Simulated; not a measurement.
# CaO (Fm-3m): Si_Ca, q = +2

Aim: the structure, spin and electronic states of Si_Ca in CaO (Fm-3m) with charge +2. The model is a cell of 64 host atoms with 1 Ca taken out and 1 Si put in.

Program: an electronic-structure code. Level of theory: plane-wave PAW DFT, PBE; relaxation and single points of a defect supercell at fixed charge in a uniform background. Results are calculated unless marked as measured.

### 1. The structure

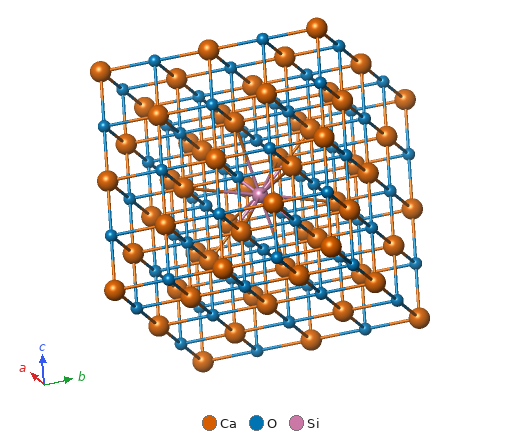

Start, viewed from a free direction; calcium orange, oxygen blue, silicon pink. Some periodic images of atoms are drawn too.

The cell holds 64 atoms: 31 Ca, 32 O and 1 Si. Cell: a = 9.660 Å, b = 9.660 Å, c = 9.660 Å, α = 90.0°, β = 90.0°, γ = 90.0°. It derives from CaO (space group Fm-3m). Nearest the centre at fractional (0.500, 0.500, 0.500): Si57 at 0.00 Å, O31 at 2.42 Å, O61 at 2.42 Å, O53 at 2.42 Å, O63 at 2.42 Å, O62 at 2.42 Å, O46 at 2.42 Å, Ca12 at 3.42 Å. The cell carries charge +2.

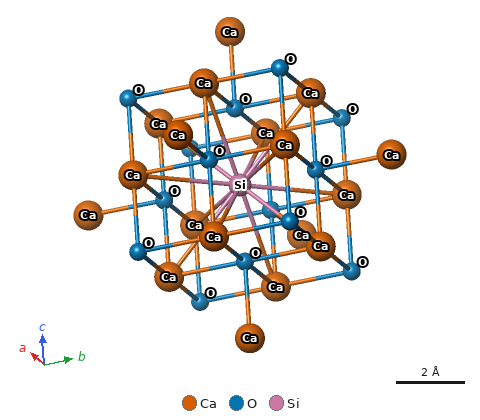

The atoms within 5 Å of the centre.

Coordinates:

```xyz
64
Lattice="9.6604 0.0000 0.0000 0.0000 9.6604 0.0000 0.0000 0.0000 9.6604" Properties=species:S:1:pos:R:3 pbc="T T T"
Ca    0.0000    0.0000    0.0000
Ca    0.0000    2.4151    2.4151
Ca    2.4151    0.0000    2.4151
Ca    2.4151    2.4151    0.0000
O     0.0000    0.0000    2.4151
O     0.0000    2.4151    0.0000
O     2.4151    0.0000    0.0000
O     2.4151    2.4151    2.4151
Ca    0.0000    0.0000    4.8302
Ca    0.0000    2.4151    7.2453
Ca    2.4151    0.0000    7.2453
Ca    2.4151    2.4151    4.8302
O     0.0000    0.0000    7.2453
O     0.0000    2.4151    4.8302
O     2.4151    0.0000    4.8302
O     2.4151    2.4151    7.2453
Ca    0.0000    4.8302    0.0000
Ca    0.0000    7.2453    2.4151
Ca    2.4151    4.8302    2.4151
Ca    2.4151    7.2453    0.0000
O     0.0000    4.8302    2.4151
O     0.0000    7.2453    0.0000
O     2.4151    4.8302    0.0000
O     2.4151    7.2453    2.4151
Ca    0.0000    4.8302    4.8302
Ca    0.0000    7.2453    7.2453
Ca    2.4151    4.8302    7.2453
Ca    2.4151    7.2453    4.8302
O     0.0000    4.8302    7.2453
O     0.0000    7.2453    4.8302
O     2.4151    4.8302    4.8302
O     2.4151    7.2453    7.2453
Ca    4.8302    0.0000    0.0000
Ca    4.8302    2.4151    2.4151
Ca    7.2453    0.0000    2.4151
Ca    7.2453    2.4151    0.0000
O     4.8302    0.0000    2.4151
O     4.8302    2.4151    0.0000
O     7.2453    0.0000    0.0000
O     7.2453    2.4151    2.4151
Ca    4.8302    0.0000    4.8302
Ca    4.8302    2.4151    7.2453
Ca    7.2453    0.0000    7.2453
Ca    7.2453    2.4151    4.8302
O     4.8302    0.0000    7.2453
O     4.8302    2.4151    4.8302
O     7.2453    0.0000    4.8302
O     7.2453    2.4151    7.2453
Ca    4.8302    4.8302    0.0000
Ca    4.8302    7.2453    2.4151
Ca    7.2453    4.8302    2.4151
Ca    7.2453    7.2453    0.0000
O     4.8302    4.8302    2.4151
O     4.8302    7.2453    0.0000
O     7.2453    4.8302    0.0000
O     7.2453    7.2453    2.4151
Si    4.8302    4.8302    4.8302
Ca    4.8302    7.2453    7.2453
Ca    7.2453    4.8302    7.2453
Ca    7.2453    7.2453    4.8302
O     4.8302    4.8302    7.2453
O     4.8302    7.2453    4.8302
O     7.2453    4.8302    4.8302
O     7.2453    7.2453    7.2453
```

Screening for the image-charge correction: ε∞ = 3.79, ε0 = 16.74, from a response run on this crystal (DFPT, PBE) at that run's own cell.

The cell's shortest repeat is 9.7 Å.

### 2. Geometry, PBE

Each atom starts 0.03 Å or so off its site in a random direction: a symmetric start keeps its symmetry, and would miss off-centre moves and Jahn–Teller distortions. Forces are taken at the zone centre alone. The cell holds 2 electrons fewer than the neutral one, with a uniform background that keeps it neutral on the whole.

qp2.relax_smeared/input.yaml reads:

```yaml
crystal:
  lattice:
    - [4.83021057, 0.0, 0.0]
    - [0.0, 4.83021057, 0.0]
    - [0.0, 0.0, 4.83021057]
  atoms:
    - { symbol: Ca, position: [0.0, 0.0, 0.0] }
    - { symbol: Ca, position: [0.0, 0.5, 0.5] }
    - { symbol: Ca, position: [0.5, 0.0, 0.5] }
    - { symbol: Ca, position: [0.5, 0.5, 0.0] }
    - { symbol: O, position: [0.0, 0.0, 0.5] }
    - { symbol: O, position: [0.0, 0.5, 0.0] }
    - { symbol: O, position: [0.5, 0.0, 0.0] }
    - { symbol: O, position: [0.5, 0.5, 0.5] }
  supercell: [2, 2, 2]
  defects: [{ substitution: { at: 56, symbol: Si } }]
total_charge: 2
basis:
  ecutwfc: 420
  xc_grid: 2
hamiltonian:
  xc: pbe
  pseudopotentials: { kind: paw, paw: { folder: soft_1 } }
kpoints:
  mp_grid: { grid: [1, 1, 1] }
scf:
  occupations: { method: fermi_dirac, width: 0.01 }
  max_iter: 60
output:
  forces: true
  charged_corrections: { epsilon: 3.79, static_epsilon: 16.74 }
relax:
  f_tol: 0.008
  max_steps: 80
  random_displacement: { amplitude: 0.03, seed: 5 }
checkpoint:
  write: "../qp2.relax_smeared.run"
  compress: false
  write_wavefunctions: true
  write_every: 100000
```

Command:

```sh
dft run input.yaml --threads 4 --pin off --max-ram 7536MiB --backend cpu --events-out ev --progress --plain --runs-dir out
```

Numbers of over 12 decimals in the logs are rounded to 6 here.

What it wrote:

```text
[... repeated set-up lines and file paths are left out, and long positions are rounded to six places ...]
Engine: dft, aarch64-unknown-linux-gnu
Pseudopotentials: kind: paw
Pseudopotential: Ca, paw, valence charge 10, recommended cutoff 420 eV (normal), soft_1/Ca.paw
Pseudopotential: O, paw, valence charge 6, recommended cutoff 420 eV (normal), soft_1/O.paw
Pseudopotential: Si, paw, valence charge 4, recommended cutoff 420 eV (normal), soft_1/Si.paw
Functional definition: PBE
  parameter kappa = 0.804
  parameter beta = 0.066725
  exchange = pbe_x(kappa = kappa, mu = beta*pi^2/3)
  correlation = pbe_c(beta = beta)
Crystal: 64 atoms, lattice volume = 901.547 Å³
Basis set: ecut = 420 eV, 17557 PW (Γ), exchange–correlation on 144×144×144 points (8 copies of the dense FFT grid, shifted against one another)
Bands: 316, of which v1, the nominal top of the filled ones, is band 252 counted from 1 (251 counted from 0)
Symmetry: 1 space group operations
k-points: 1
Non-local potential: Ca, projectors of the file, l = 0: 3, l = 1: 2, l = 2: 2
Non-local potential: O, projectors of the file, l = 0: 2, l = 1: 2, l = 2: 1
Non-local potential: Si, projectors of the file, l = 0: 2, l = 1: 2, l = 2: 1
PAW form: soft (Blöchl's): semilocal exchange-correlation on the pseudo side does not see the compensation charge
PAW one-centre angular grid: Ca, 110 points (default); XC on 64 Gauss nodes
PAW one-centre angular grid: O, 110 points (default); XC on 64 Gauss nodes
PAW one-centre angular grid: Si, 110 points (default); XC on 64 Gauss nodes
Initial density: superposition of atomic densities (chi_scale 0.1, normalization cell, long waves kept (reshape's long-wave potential 0.26 eV rms))
Initial wavefunctions: pseudopotential atomic-orbital guess
Functional: x = pbe(κ = 0.804, μ = 0.219515), c = pbe(β = 0.066725)
SCF iter   1: F=—  HF=-75263.943390 eV  |F-HF|=—  |Δ(HF+E_count)|=         —  Δρ=9.83e-2  dr2=1.15e2  ethr=3.10e-3  ⟨swp⟩=7.0  Hψ=1323  notcnv=0  defer=35
preconditioner: auto → Resta (q_TF=auto, 2.476 Å⁻¹)  ε∞=3.5  [insulator: Δε(μ)=1.543 eV  Ē_g=16.578 eV  σ=0.010 eV  W_gap=1.00  n_scr=250 (ndim 8)  ℏωp=26.0 eV  f_vac=0.000  D(μ)=0.00/eV (n_scr^D=0)  ε∞_Penn≈3.5]
SCF iter   2: F=—  HF=-75237.233462 eV  |F-HF|=—  |Δ(HF+E_count)|=    2.67e1  Δρ=2.98e-2  dr2=1.64e1  ethr=3.10e-3  ⟨swp⟩=4.0  Hψ=622  notcnv=0  defer=60
SCF iter   3: F=—  HF=-75234.453005 eV  |F-HF|=—  |Δ(HF+E_count)|=    2.78e0  Δρ=1.43e-2  dr2=3.10e0  ethr=3.10e-3  ⟨swp⟩=3.0  Hψ=467  notcnv=0  defer=60
SCF iter   4: F=—  HF=-75235.691677 eV  |F-HF|=—  |Δ(HF+E_count)|=    1.24e0  Δρ=1.96e-2  dr2=8.84e0  ethr=6.15e-4  ⟨swp⟩=12.0  Hψ=1603  notcnv=0  defer=57  recentre
SCF iter   5: F=—  HF=-75234.538228 eV  |F-HF|=—  |Δ(HF+E_count)|=    1.15e0  Δρ=8.22e-3  dr2=1.39e0  ethr=6.15e-4  ⟨swp⟩=4.0  Hψ=476  notcnv=0  defer=57
SCF iter   6: F=—  HF=-75234.943732 eV  |F-HF|=—  |Δ(HF+E_count)|=   4.06e-1  Δρ=1.37e-2  dr2=4.62e0  ethr=2.77e-4  ⟨swp⟩=4.0  Hψ=473  notcnv=0  defer=57  recentre
SCF iter   7: F=—  HF=-75234.773718 eV  |F-HF|=—  |Δ(HF+E_count)|=   1.70e-1  Δρ=1.32e-2  dr2=4.26e0  ethr=2.77e-4  ⟨swp⟩=3.0  Hψ=265  notcnv=0  defer=57
SCF iter   8: F=—  HF=-75234.700621 eV  |F-HF|=—  |Δ(HF+E_count)|=   7.31e-2  Δρ=6.78e-3  dr2=1.30e0  ethr=2.77e-4  ⟨swp⟩=3.0  Hψ=376  notcnv=0  defer=57
SCF iter   9: F=—  HF=-75234.676757 eV  |F-HF|=—  |Δ(HF+E_count)|=   2.39e-2  Δρ=6.60e-3  dr2=1.17e0  ethr=2.58e-4  ⟨swp⟩=1.0  Hψ=259  notcnv=0  defer=57
SCF iter  10: F=—  HF=-75234.643866 eV  |F-HF|=—  |Δ(HF+E_count)|=   3.29e-2  Δρ=4.40e-3  dr2=5.32e-1  ethr=2.33e-4  ⟨swp⟩=1.0  Hψ=259  notcnv=0  defer=57
SCF iter  11: F=—  HF=-75234.650706 eV  |F-HF|=—  |Δ(HF+E_count)|=   6.84e-3  Δρ=8.13e-3  dr2=1.73e0  ethr=1.05e-4  ⟨swp⟩=3.0  Hψ=265  notcnv=0  defer=57  recentre
SCF iter  12: F=—  HF=-75234.638621 eV  |F-HF|=—  |Δ(HF+E_count)|=   1.21e-2  Δρ=3.69e-3  dr2=3.57e-1  ethr=1.05e-4  ⟨swp⟩=1.0  Hψ=364  notcnv=0  defer=57
SCF iter  13: F=—  HF=-75234.636318 eV  |F-HF|=—  |Δ(HF+E_count)|=   2.30e-3  Δρ=1.65e-3  dr2=7.19e-2  ethr=7.09e-5  ⟨swp⟩=1.0  Hψ=259  notcnv=0  defer=57
SCF iter  14: F=—  HF=-75234.636143 eV  |F-HF|=—  |Δ(HF+E_count)|=   1.74e-4  Δρ=1.33e-3  dr2=4.62e-2  ethr=1.43e-5  ⟨swp⟩=1.0  Hψ=259  notcnv=0  defer=57
SCF iter  15: F=—  HF=-75234.635733 eV  |F-HF|=—  |Δ(HF+E_count)|=   4.10e-4  Δρ=5.05e-4  dr2=6.67e-3  ethr=9.17e-6  ⟨swp⟩=1.0  Hψ=259  notcnv=0  defer=57
SCF iter  16: F=—  HF=-75234.635675 eV  |F-HF|=—  |Δ(HF+E_count)|=   5.76e-5  Δρ=1.49e-4  dr2=5.83e-4  ethr=1.32e-6  ⟨swp⟩=1.0  Hψ=259  notcnv=0  defer=57
SCF iter  17: F=—  HF=-75234.636595 eV  |F-HF|=—  |Δ(HF+E_count)|=   9.20e-4  Δρ=6.61e-5  dr2=1.09e-4  ethr=1.16e-7  ⟨swp⟩=3.0  Hψ=561  notcnv=0  defer=57
SCF iter  18: F=—  HF=-75234.636595 eV  |F-HF|=—  |Δ(HF+E_count)|=   4.01e-8  Δρ=1.70e-5  dr2=6.48e-6  ethr=2.16e-8  ⟨swp⟩=1.0  Hψ=259  notcnv=0  defer=57
SCF iter  19: F=—  HF=-75234.636595 eV  |F-HF|=—  |Δ(HF+E_count)|=   4.37e-7  Δρ=1.33e-5  dr2=4.43e-6  ethr=1.29e-9  ⟨swp⟩=1.0  Hψ=259  notcnv=0  defer=57
SCF iter  20: F=-75234.636595 eV  HF=-75234.636595 eV  |F-HF|=3.44e-7  |Δ(HF+E_count)|=   5.20e-8  Δρ=3.90e-6  dr2=3.72e-7  ethr=3.17e-10  ⟨swp⟩=2.0  Hψ=597  notcnv=0
SCF 1 converged in 20 iterations: F = -75234.636595 eV  dr2 = 3.72e-7
  greatest PAW one-centre occupation: 0.995 electrons in one spin orbital (limit 2), on the Ca atom at site 49 (counted from 0), in its partial waves of l = 0
relax step   1: F+E_penalty+E_count = -75234.63659495 eV  Δ(F+E_penalty+E_count) = +0.000e0 eV  max|allowed force component| = 1.631e0 eV/Å  Δτ_max = 0.0000 Å  (20 SCF iters, dr2 threshold 1.60e-6 eV, accepted)
[... the SCF cycles and remarks between the steps are left out from here to the last step ...]
relax step   2: F+E_penalty+E_count = -75236.98375039 eV  Δ(F+E_penalty+E_count) = -2.347e0 eV  max|allowed force component| = 2.005e0 eV/Å  Δτ_max = 0.1996 Å  (6 SCF iters, dr2 threshold 1.00e-4 eV, accepted)
relax step   3: F+E_penalty+E_count = -75238.66220577 eV  Δ(F+E_penalty+E_count) = -1.678e0 eV  max|allowed force component| = 1.068e0 eV/Å  Δτ_max = 0.1957 Å  (6 SCF iters, dr2 threshold 1.00e-4 eV, accepted)
relax step   4: F+E_penalty+E_count = -75239.30704430 eV  Δ(F+E_penalty+E_count) = -6.448e-1 eV  max|allowed force component| = 1.644e0 eV/Å  Δτ_max = 0.1961 Å  (7 SCF iters, dr2 threshold 1.00e-4 eV, accepted)
relax step   5: F+E_penalty+E_count = -75239.56072239 eV  Δ(F+E_penalty+E_count) = -2.537e-1 eV  max|allowed force component| = 1.382e-1 eV/Å  Δτ_max = 0.0873 Å  (5 SCF iters, dr2 threshold 1.00e-4 eV, accepted)
relax step   6: F+E_penalty+E_count = -75239.56842173 eV  Δ(F+E_penalty+E_count) = -7.699e-3 eV  max|allowed force component| = 6.611e-2 eV/Å  Δτ_max = 0.0121 Å  (6 SCF iters, dr2 threshold 1.19e-6 eV, accepted)
relax step   7: F+E_penalty+E_count = -75239.57047986 eV  Δ(F+E_penalty+E_count) = -2.058e-3 eV  max|allowed force component| = 4.991e-2 eV/Å  Δτ_max = 0.0084 Å  (6 SCF iters, dr2 threshold 2.73e-7 eV, accepted)
relax step   8: F+E_penalty+E_count = -75239.57186363 eV  Δ(F+E_penalty+E_count) = -1.384e-3 eV  max|allowed force component| = 4.969e-2 eV/Å  Δτ_max = 0.0193 Å  (7 SCF iters, dr2 threshold 5.70e-7 eV, accepted)
relax step   9: F+E_penalty+E_count = -75239.57673873 eV  Δ(F+E_penalty+E_count) = -4.875e-3 eV  max|allowed force component| = 7.466e-2 eV/Å  Δτ_max = 0.0501 Å  (7 SCF iters, dr2 threshold 1.41e-6 eV, accepted)
relax step  10: F+E_penalty+E_count = -75239.60215327 eV  Δ(F+E_penalty+E_count) = -2.541e-2 eV  max|allowed force component| = 2.871e-1 eV/Å  Δτ_max = 0.1049 Å  (7 SCF iters, dr2 threshold 5.52e-6 eV, accepted)
relax step  11: F+E_penalty+E_count = -75239.73594046 eV  Δ(F+E_penalty+E_count) = -1.338e-1 eV  max|allowed force component| = 7.263e-1 eV/Å  Δτ_max = 0.1895 Å  (6 SCF iters, dr2 threshold 8.24e-5 eV, accepted)
relax step  12: F+E_penalty+E_count = -75239.89767394 eV  Δ(F+E_penalty+E_count) = -1.617e-1 eV  max|allowed force component| = 3.427e-1 eV/Å  Δτ_max = 0.2000 Å  (6 SCF iters, dr2 threshold 1.00e-4 eV, accepted)
relax step  13: F+E_penalty+E_count = -75239.95532156 eV  Δ(F+E_penalty+E_count) = -5.765e-2 eV  max|allowed force component| = 1.632e-1 eV/Å  Δτ_max = 0.1211 Å  (6 SCF iters, dr2 threshold 2.61e-5 eV, accepted)
relax step  14: F+E_penalty+E_count = -75239.96116764 eV  Δ(F+E_penalty+E_count) = -5.846e-3 eV  max|allowed force component| = 4.562e-2 eV/Å  Δτ_max = 0.0214 Å  (6 SCF iters, dr2 threshold 5.93e-6 eV, accepted)
relax step  15: F+E_penalty+E_count = -75239.96274596 eV  Δ(F+E_penalty+E_count) = -1.578e-3 eV  max|allowed force component| = 2.719e-2 eV/Å  Δτ_max = 0.0105 Å  (7 SCF iters, dr2 threshold 1.63e-7 eV, accepted)
SCF iter   1: F=—  HF=-75239.961314 eV  |F-HF|=—  |Δ(HF+E_count)|=         —  Δρ=2.11e-4  dr2=4.54e-4  ethr=7.72e-7  ⟨swp⟩=6.0  Hψ=862  notcnv=0  defer=58
SCF iter   2: F=—  HF=-75239.961170 eV  |F-HF|=—  |Δ(HF+E_count)|=   1.44e-4  Δρ=9.85e-5  dr2=9.11e-5  ethr=9.00e-8  ⟨swp⟩=2.0  Hψ=582  notcnv=0  defer=58
SCF iter   3: F=—  HF=-75239.961055 eV  |F-HF|=—  |Δ(HF+E_count)|=   1.15e-4  Δρ=5.10e-5  dr2=1.96e-5  ethr=1.81e-8  ⟨swp⟩=2.0  Hψ=508  notcnv=0  defer=58
SCF iter   4: F=—  HF=-75239.962844 eV  |F-HF|=—  |Δ(HF+E_count)|=   1.79e-3  Δρ=1.61e-5  dr2=1.88e-6  ethr=3.89e-9  ⟨swp⟩=2.0  Hψ=477  notcnv=0  defer=58
SCF iter   5: F=—  HF=-75239.962844 eV  |F-HF|=—  |Δ(HF+E_count)|=   1.96e-7  Δρ=5.10e-6  dr2=1.92e-7  ethr=3.73e-10  ⟨swp⟩=2.0  Hψ=508  notcnv=0  defer=58
SCF iter   6: F=-75239.962844 eV  HF=-75239.962844 eV  |F-HF|=8.60e-9  |Δ(HF+E_count)|=   3.40e-8  Δρ=2.65e-6  dr2=4.78e-8  ethr=1.27e-11  ⟨swp⟩=4.0  Hψ=920  notcnv=0
SCF 16 converged in 6 iterations: F = -75239.962844 eV  dr2 = 4.78e-8
relax step  16: F+E_penalty+E_count = -75239.96284444 eV  Δ(F+E_penalty+E_count) = -9.849e-5 eV  max|allowed force component| = 2.721e-3 eV/Å  Δτ_max = 0.0049 Å  (6 SCF iters, accepted)
NSCF: frozen V_eff on 1 k-points
the band table was solved once a step of the walk had ended and its energy, with any forces and stress, was formed, with the checks that follow a solve (1291 applications of the Hamiltonian). They found nothing against the state; [...]
SCF converged after 6 iterations
Free energy (F): -75239.962844 eV
Harris-Foulkes:  -75239.962844 eV  (|F-HF|=8.60e-9)
Internal energy: -75239.962844 eV  (E = F + TS)
E sigma→0 (E₀):  -75239.962844 eV
Fermi energy:    9.282125 eV
--- Per-component energies (eV) ---
  E_band       = -3257.352156
  E_kinetic    = 13360.290530
  E_local      = -28567.645428  (includes V_loc(G=0)·N_el)
  E_nonlocal   = 4481.548366
  E_hartree    = 9516.122003
  E_xc         = -6359.452693
  E_vxc        = -7956.003177  (∫ρ·V_xc dr)
  E_paw        = -32531.121372  (= ΣΔE_a)
  E_vpaw       = -3607.802682  (= ΣTr[D̂ρ^β])
  E_aug_tail   = 0.024140  (compensation charges beyond the density's cutoff)
  E_ewald      = -35139.728391
  E_smearing   = -0.000000  (= −TS)
  E_closure    = -0.000000  (closes the sum)
  E_deformation_potential = 37.403871  (in the stress; not in F)
  Σ components = -75239.962844   (vs F -75239.962844, Δ=0.00e0)
--- Forces (eV/Å), atoms counted from 1 ---
  atom   1  Ca     0.00013653    -0.00016007    -0.00010618
  atom   2  Ca    -0.00001049     0.00004630     0.00025885
  [... 9 atoms left out ...]
  atom  12  Ca    -0.00014802     0.00005708     0.00059632
  [... 6 atoms left out ...]
  atom  19  Ca    -0.00037556     0.00002187    -0.00001148
  [... 11 atoms left out ...]
  atom  31  O      0.00017041    -0.00005405    -0.00062372
  [... 2 atoms left out ...]
  atom  34  Ca    -0.00001769    -0.00022964    -0.00006569
  [... 11 atoms left out ...]
  atom  46  O     -0.00032623     0.00003617    -0.00071277
  [... 6 atoms left out ...]
  atom  53  O     -0.00011467    -0.00011719     0.00065636
  [... 3 atoms left out ...]
  atom  57  Si     0.00042058     0.00021819     0.00272067
  [... 3 atoms left out ...]
  atom  61  O     -0.00026602    -0.00017520    -0.00101090
  atom  62  O     -0.00034895    -0.00089719    -0.00065123
  atom  63  O     -0.00058214    -0.00004973    -0.00065470
  [... 1 atom left out ...]
  max |Σ_I F_I| component: 8.23e-5 eV/Å
--- Charged-cell corrections in eV (Makov–Payne, q = +2.000 e, ε = 16.740) ---
  F (periodic)     = -75239.962844  (uncorrected; the corrections below are reported, never added to it)
  E_corr1          = +0.505284  (monopole, q²α_M/2εL)
  F Makov-Payne    = -75239.457561  (F + E_corr1; no measured alignment; for a localised charge, not one spread in a band: unchecked)
  no potential alignment in this run, which stands beside a crystal: run the host's input off dft write-host-input, and read the two finished runs by dft place-levels (neither reads a slab, a wire or a sheet, whose cell leaves a vacuum)
--- Band table (eV) ---
  k-point 0: bands = ["-30.8862", "-30.8854", "-30.4123", "-30.3225", [... 308 left out ...] "15.0630", "15.0860", "15.0908", "15.0910"]
--- Relaxed structure (16 steps of the walk, 16 accepted, 0 SCFs on fresh bases) ---
  F+E_penalty+E_count = -75239.96284444 eV   max|allowed force component| = 2.721e-3 eV/Å
  atoms:
    - { symbol: Ca, position: [0.000120, 3.436790318110048e-5, 0.001556] }
    - { symbol: Ca, position: [0.000116, 0.250712, 0.249689] }
    [... 9 atoms left out ...]
    - { symbol: Ca, position: [0.252499, 0.252418, 0.500570] }
    [... 6 atoms left out ...]
    - { symbol: Ca, position: [0.259887, 0.500019, 0.248373] }
    [... 11 atoms left out ...]
    - { symbol: O, position: [0.311350, 0.500110, 0.504064] }
    [... 2 atoms left out ...]
    - { symbol: Ca, position: [0.500107, 0.259801, 0.248366] }
    [... 11 atoms left out ...]
    - { symbol: O, position: [0.500212, 0.311239, 0.504068] }
    [... 6 atoms left out ...]
    - { symbol: O, position: [0.500115, 0.500027, 0.224065] }
    [... 3 atoms left out ...]
    - { symbol: Si, position: [0.500170, 0.500076, 0.535424] }
    [... 3 atoms left out ...]
    - { symbol: O, position: [0.500183, 0.500087, 0.715665] }
    - { symbol: O, position: [0.500212, 0.689106, 0.504093] }
    - { symbol: O, position: [0.689209, 0.500110, 0.504093] }
    [... 1 atom left out ...]
```

Run time: 86 s. Hardware: 4 threads of Arm Neoverse V2, shared host; peak memory 1.2 GiB.

(Continued in part 2 of 2.)

[Logs are printed without paths, hosts, clocks, repeated set-up lines and the standing remarks that a program may print on its own settings, such as how far it seeks lower states.]

[Hosts, paths, dates, database ids (printed as entryN), source tags and the programs' standing remarks are cut or masked in the printed files.]

[A defect's name tells the site on which it was built; relaxed atoms can leave that site.]

[For some hosts the program warned that the k-mesh of the response run may be too coarse for force constants and the static dielectric constant; such warnings are not shown here.]
